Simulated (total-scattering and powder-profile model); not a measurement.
# Lines and peaks in the powder pattern of CrAgS₂

CrAgS₂ in the trigonal space group R3m; a = 3.497 Å and c = 20.481 Å. The scan is simulated, not measured: kinematic lines for Mo Kα₁ and Kα₂ radiation, an instrument's peak width, crystallites of 60 nm and a microstrain of 0.1 %, a background and counting noise; each point is the mean of four steps.

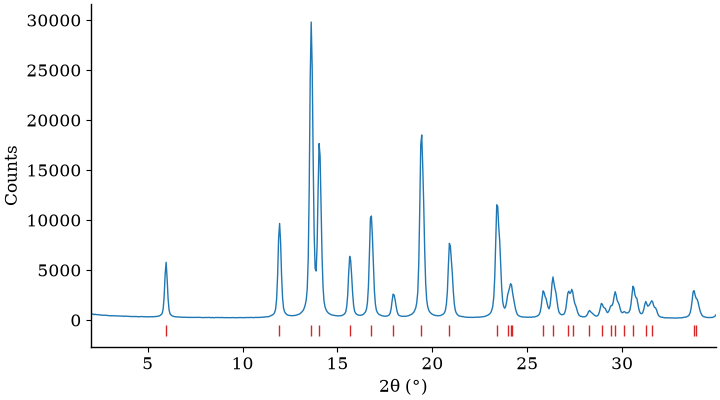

The ticks mark the lines that reach 0.4 % of the strongest. Of the 25 that reach 3 % of the strongest, 22 form maxima of their own and three merge with neighbours. The highest peak, at 13.61°, is (101) with d = 2.996 Å. Kα₂ sets a second peak of half the height beside each line, 0.21° higher for (1 1 12) at 33.8°, where a line is 0.20° wide.
